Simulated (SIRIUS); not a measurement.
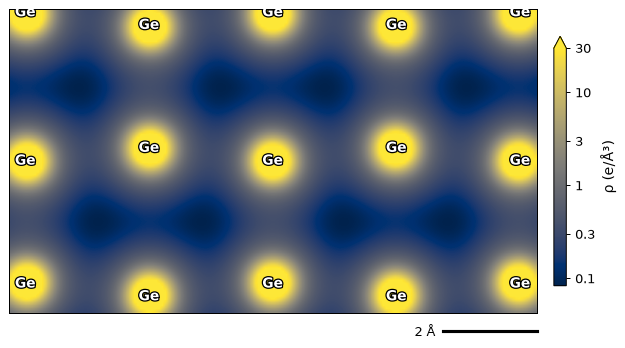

Ge. Total electron density on the (001) plane of the conventional cell.

Space group Fmmm; a structure from a database of computed crystals, not necessarily the ambient phase.

Level of theory: Kohn-Sham DFT of a periodic cell, PBEsol, all-electron FP-LAPW in SIRIUS 7.12.0.

The calculation treats all electrons.

The calculation's input:

```
{
  "control": {
    "processing_unit": "cpu",
    "std_evp_solver_name": "lapack",
    "gen_evp_solver_name": "lapack",
    "verbosity": 2,
    "print_forces": true,
    "ortho_rf": true,
    "use_second_variation": true,
    "rmt_max": 3.0,
    "num_bands_to_print": 24,
    "save_wf": true
  },
  "parameters": {
    "electronic_structure_method": "full_potential_lapwlo",
    "xc_functionals": ["XC_GGA_X_PBE_SOL", "XC_GGA_C_PBE_SOL"],
    "core_relativity": "dirac",
    "valence_relativity": "iora",
    "num_fv_states": 53,
    "smearing": "fermi_dirac",
    "smearing_width": 0.0018374661,
    "pw_cutoff": 20,
    "gk_cutoff": 3.53,
    "lmax_apw": 10,
    "lmax_rho": 8,
    "lmax_pot": 8,
    "num_mag_dims": 0,
    "auto_rmt": 0,
    "ngridk": [7, 7, 7],
    "shiftk": [0, 0, 0],
    "num_dft_iter": 80,
    "energy_tol": 1e-07,
    "density_tol": 1e-05,
    "use_symmetry": true
  },
  "settings": {"tol_ne": 1e-10},
  "iterative_solver": {"type": "exact"},
  "mixer": {"type": "anderson", "beta": 0.5, "max_history": 8},
  "unit_cell": {
    "lattice_vectors": [[0.0, 5.4532582669, 9.6672057953], [4.9709189016, 0.0, 9.6672057953], [4.9709189016, 5.4532582669, 0.0]],
    "atom_types": ["Ge"],
    "atom_files": {"Ge": "Ge.json"},
    "atoms": {
      "Ge": [
        [0.72649, 0.27351, 0.72649],
        [0.27351, 0.72649, 0.27351],
        [0.218133, 0.218133, 0.781867],
        [0.781867, 0.781867, 0.218133]
      ]
    }
  }
}
```

Launched as:

```sh
OMP_NUM_THREADS=2 sirius.scf --input=sirius_start.json --output=start.json
OMP_NUM_THREADS=2 sirius.scf --input=sirius.json --output=output.json --task=1
```

Below, planes, directions and counts refer to the conventional cell (a = 5.26 Å, b = 5.77 Å, c = 10.23 Å, α = 90.00°, β = 90.00°, γ = 90.00°).

Question: Interpret the plot.

Answer: Atoms in the plane: Ge. Ge–Ge (2.61 Å): ρ at the midpoint is about 0.37 e/Å³. Between the atoms the lowest density in this plane is 0.08 e/Å³.

The PBEsol single point behind this (4 atoms in its input) took 4 min of wall time on 2 threads of Arm Neoverse V1. The host was shared with other jobs, which can slow a run.
